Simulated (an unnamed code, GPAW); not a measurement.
# NaTaO2 (model structure): what the settings do to the optical spectrum, part 2 of 2

Settings are changed, step by step, from a base run on NaTaO2 (model structure). The cell was made here by substitution or stacking, whether or not such a phase is known. It was built so: All Li replaced by Na and V replaced by Ta in the R-3m structure of LiVO2. The cell is first relaxed with the unnamed code.

GPAW 26.7.0; DFT, revPBE, plane-wave PAW (GPAW data sets), scalar-relativistic, RPA, optical limit.

So far. Step 3 (Ground state): There are states at the Fermi level within the smearing, so the occupations stay smeared and the carriers get a Drude term.

### Step 8. A changed input

In this try the input is made faulty on purpose, to show what that does.

The input, df.py:

```python
from gpaw.response.df import DielectricFunction

df = DielectricFunction('full.gpw', frequencies={'type': 'nonlinear', 'domega0': 0.03, 'omega2': 8},
                        ecut=30,
                        eta=2.0,
                        nbands=40,
                        rate=0.2,
                        txt='df.txt')
for direction in ['x']:
    df.get_dielectric_function(xc='RPA', direction=direction, filename=f'df_{direction}.csv')
```

Launch:

```bash
> OMP_NUM_THREADS=1 python df.py
```

Numbers of over 12 decimals in the logs are rounded to 6 here.

What it wrote:

```text
Using integrator: PointIntegrator
NonLinearFrequencyDescriptor(from 0.000 to 100.485 eV, 541 points)
Nonperiodic BCs:  [False False False]
Using integrator: PointIntegrator
NonLinearFrequencyDescriptor(from 0.000 to 100.485 eV, 541 points)
Nonperiodic BCs:  [False False False]
Using integrator: PointIntegrator

Calculating chi0 body with:
    Ground state adapter containing:
    Number of spins: 1
    Number of kpoints: 1728
    Number of irreducible kpoints: 189
    Number of completely occupied states: 15
    Number of partially occupied states: 18

    Linear response parametrization:
    q_c: [0.0, 0.0, 0.0]
    Number of frequency points: 541
    Planewave cutoff: 30.0
    Number of bands: 40
    Number of planewaves: 17
    Broadening (eta): 2.0

Integrating chi0 body.

Symmetries of q_c:
    Direct symmetries (Uq -> q): 12
    Indirect symmetries (TUq -> q): 0
In total 12 allowed symmetries.

189 groups of equivalent kpoints. 89.0625% reduction.

Integral kind: spectral function

Calculating chi0 optical extensions with:
    Ground state adapter containing:
    Number of spins: 1
    Number of kpoints: 1728
    Number of irreducible kpoints: 189
    Number of completely occupied states: 15
    Number of partially occupied states: 18

    Linear response parametrization:
    Number of frequency points: 541
    Planewave cutoff: 30.0
    Number of bands: 40
    Number of planewaves: 17
    Broadening (eta): 2.0
Integrating chi0 head and wings.

Symmetries of q_c:
    Direct symmetries (Uq -> q): 12
    Indirect symmetries (TUq -> q): 0
In total 12 allowed symmetries.

189 groups of equivalent kpoints. 89.0625% reduction.

Integral kind: spectral function wings

Calculating drude chi0 with:
    Number of frequency points:541
    Plasma frequency decay rate: 0.2 eV

    Ground state adapter containing:
    Number of spins: 1
    Number of kpoints: 1728
    Number of irreducible kpoints: 189
    Number of completely occupied states: 15
    Number of partially occupied states: 18

Symmetries of q_c:
    Direct symmetries (Uq -> q): 12
    Indirect symmetries (TUq -> q): 0
In total 12 allowed symmetries.

189 groups of equivalent kpoints. 89.0625% reduction.

Integral kind: intraband
Plasma frequency:
[[6.46+0.j 0.  -0.j 0.  -0.j]
 [0.  -0.j 6.46+0.j 0.  +0.j]
 [0.  -0.j 0.  +0.j 0.74-0.j]]
```

The run finished. A setting was moved off its sound value on purpose, so it serves as a test and not as the result.

The fault put into the input: a broadening of electronvolts.

The base run's input doesn't have this fault.

The Im ε has structure finer than the step of the table below, so its rows give means over 1 eV, whole bins alone (the curve runs from 0.619 to 27.3 eV). Peaks (eV: height): sound run 4.1: 2.61, 6.4: 3.75, 8.3: 5.90, 8.6: 5.89, 9.2: 5.85, 9.7: 6.12, 16.3: 1.85; this run 8.3: 3.16.

The runs together. Table of Im ε by photon energy; means over each step:

```
photon energy (eV)  sound run  this run
                 2       4.12      5.69
                 3       1.59      3.20
                 4       1.74      2.44
                 5       1.61      2.32
                 6       2.43      2.53
                 7       4.13      2.89
                 8       5.43      3.13
                 9       5.40      3.06
                10       4.02      2.67
                11       1.56      2.16
                12       1.10      1.76
                13       1.19      1.53
                14       1.44      1.42
                15       1.18      1.34
                16       1.51      1.30
                17       1.49      1.23
                18       1.25      1.13
                19      0.966      1.02
                20      0.756     0.936
                21      0.793     0.883
                22       1.02     0.846
                23      0.983     0.790
                24      0.633     0.711
                25      0.531     0.637
                26      0.575     0.579
```

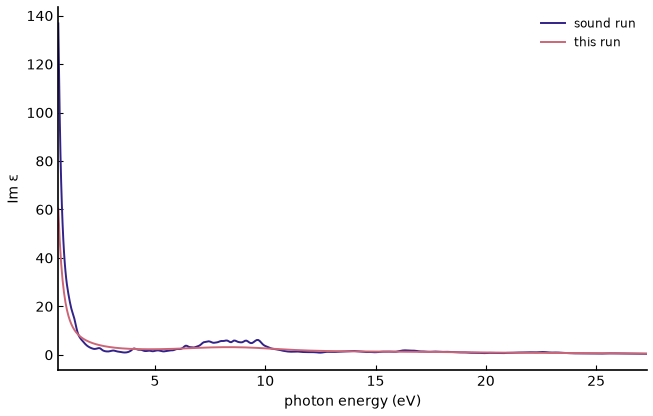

Im ε, plotted against photon energy.

### Step 9. Coarser mesh, 8×8×8

A change of the response mesh tests the sum over the zone.

This step: DFT, revPBE, plane-wave PAW (GPAW data sets), scalar-relativistic, bands at fixed density (GPAW 26.7.0).

The input, nscf.py:

```python
from ase.dft.bandgap import bandgap
from gpaw import GPAW, FermiDirac

calc = GPAW('gs.gpw').fixed_density(kpts={'size': (8, 8, 8), 'gamma': True}, nbands=46, convergence={'bands': 40},
                                    occupations=FermiDirac(0.05), txt='nscf.txt')
print('gap (eV)', bandgap(calc, output=None)[0])
print('direct gap (eV)', bandgap(calc, direct=True, output=None)[0])
print('top band over the Fermi level (eV)', min(calc.get_eigenvalues(kpt=k)[39] for k in range(len(calc.get_ibz_k_points()))) - calc.get_fermi_level())
calc.write('full.gpw', mode='all')
```

Launch:

```bash
> OMP_NUM_THREADS=1 python nscf.py
```

What it wrote:

```text
Diagonalizing LCAO Hamiltonian
Converting LCAO to pw mode
convergence criteria:
- Maximum integral of absolute [eigenst]ate change: 4e-08 eV^2 / valence electron
maximum number of iterations: 150

SCF iterations
|iter     |      energy | eigst |  dens |
|iter:   1||             | +3.07 |       |
|iter:   2||             | +1.78 |       |
|iter:   3||             | +0.78 |       |
[...]
|iter:  10||             | -6.45 |       |
|iter:  11||             | -7.25 |       |
|iter:  12||             | -7.82c|       |
SCF steps: 12
  __  _  _
 | _ |_)|_||  |
 |__||  | ||/\| - 26.7.0

Versions:
  Python: 3.12.14
  ASE:    3.29.0
  Numpy:  2.5.5
  Scipy:  1.18.1
  Libxc:  7.0.0

Input parameters:
  mode=PW(ecut=450.000000),
  convergence={'bands': 40},
  gpts=array([32, 32, 32]),
  kpts=MonkhorstPack(size=(8, 8, 8), gamma=True),
  maxiter=150,
  nbands=46,
  occupations=Occupations(name='fermi-dirac', width=0.05, fixmagmom=False),
  parallel={},
  xc=XC(name='revPBE')

--- standard output ---
gap (eV) 0.0
direct gap (eV) 0.0
top band over the Fermi level (eV) 27.541441
```

### Step 10. Dielectric function on the coarser mesh, 8×8×8

This step: DFT, revPBE, plane-wave PAW (GPAW data sets), scalar-relativistic, RPA, optical limit (GPAW 26.7.0).

Changes to df.py since step 8:

```diff
@@ -4,3 +4,3 @@
                         ecut=30,
-                        eta=2.0,
+                        eta=0.1,
                         nbands=40,
```

Launch:

```bash
> OMP_NUM_THREADS=1 python df.py
```

What it wrote:

```text
Using integrator: PointIntegrator
NonLinearFrequencyDescriptor(from 0.000 to 100.485 eV, 541 points)
Nonperiodic BCs:  [False False False]
Using integrator: PointIntegrator
NonLinearFrequencyDescriptor(from 0.000 to 100.485 eV, 541 points)
Nonperiodic BCs:  [False False False]
Using integrator: PointIntegrator

Calculating chi0 body with:
    Ground state adapter containing:
    Number of spins: 1
    Number of kpoints: 512
    Number of irreducible kpoints: 65
    Number of completely occupied states: 15
    Number of partially occupied states: 18

[...]
Integral kind: spectral function wings

Calculating drude chi0 with:
    Number of frequency points:541
    Plasma frequency decay rate: 0.2 eV

    Ground state adapter containing:
    Number of spins: 1
    Number of kpoints: 512
    Number of irreducible kpoints: 65
    Number of completely occupied states: 15
    Number of partially occupied states: 18

Symmetries of q_c:
    Direct symmetries (Uq -> q): 12
    Indirect symmetries (TUq -> q): 0
In total 12 allowed symmetries.

65 groups of equivalent kpoints. 87.3046875% reduction.

Integral kind: intraband
Plasma frequency:
[[7.55+0.j 0.  +0.j 0.  +0.j]
 [0.  +0.j 7.55+0.j 0.  +0.j]
 [0.  +0.j 0.  +0.j 0.83-0.j]]
```

The sum runs over mesh points 0.31 Å⁻¹ apart with no interpolation, so peaks are partly noise of the mesh, and the Drude plasma energy, a sum over the Fermi surface, isn't converged.

The Im ε has structure finer than the step of the table below, so its rows give means over 1 eV, whole bins alone (the curve runs from 0.619 to 27.3 eV). Peaks (eV: height): base run 4.1: 2.61, 6.4: 3.75, 8.3: 5.90, 8.6: 5.89, 9.2: 5.85, 9.7: 6.12, 16.3: 1.85; dielectric function on the coarser mesh, 8×8×8 4.1: 2.92, 5.2: 2.27, 6.1: 3.31, 7.1: 5.22, 8.1: 6.18, 9.0: 6.28, 16.1: 1.94.

The runs together. Im ε against photon energy; means over each step:

```
photon energy (eV)  base run  dielectric function on the coarser mesh, 8×8×8
                 2      4.12                                            6.46
                 3      1.59                                            1.82
                 4      1.74                                            1.84
                 5      1.61                                            1.77
                 6      2.43                                            2.31
                 7      4.13                                            4.10
                 8      5.43                                            5.67
                 9      5.40                                            5.34
                10      4.02                                            3.97
                11      1.56                                            1.63
                12      1.10                                           0.988
                13      1.19                                            1.33
                14      1.44                                            1.40
                15      1.18                                            1.10
                16      1.51                                            1.63
                17      1.49                                            1.51
                18      1.25                                            1.21
                19     0.966                                            1.01
                20     0.756                                           0.742
                21     0.793                                           0.774
                22      1.02                                            1.06
                23     0.983                                           0.959
                24     0.633                                           0.642
                25     0.531                                           0.537
                26     0.575                                           0.575
```

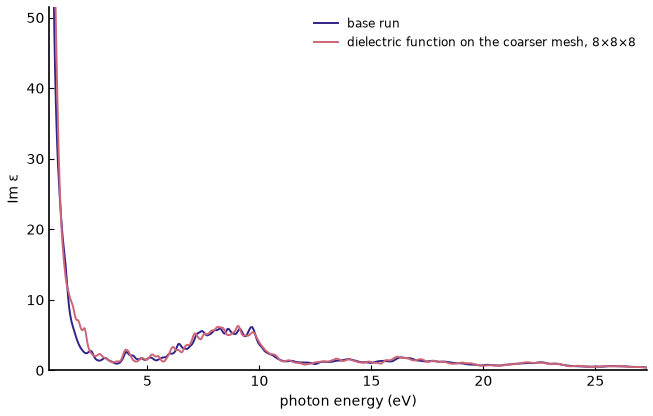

Im ε, plotted against photon energy.

### Step 11. What came out

What this shows: The carriers' damping of 0.2 eV is typed, not computed; it shapes the response at the lowest energies. The run has no spin polarisation; magnetic order or correlation, untested here, could change the spectrum. Spin-orbit coupling is left out although heavy atoms are present. The curves end at 27 eV, about where the summed bands run out. In this version of GPAW the matrix elements of the optical limit are incomplete, which can lower ε − 1 by up to a tenth where first-row anions or d states rule, and shift it by more in d metals. GPAW's carrier term has the form −ωp²/(ω + i·rate)², which damps like twice the rate and fails at low energy, so the curves leave the lowest energies out. In the base run the sum runs over mesh points 0.21 Å⁻¹ apart with no interpolation, so peaks are partly noise of the mesh, and the Drude plasma energy, a sum over the Fermi surface, isn't converged.

[Machine, clock and banner lines and Python warnings are left out of the logs.]

[Logs are printed without paths, hosts, clocks, repeated set-up lines and the standing remarks that a program may print on its own settings, such as how far it seeks lower states.]

[Hosts, paths, dates, database ids (printed as entryN), source tags and the programs' standing remarks are cut or masked in the printed files.]
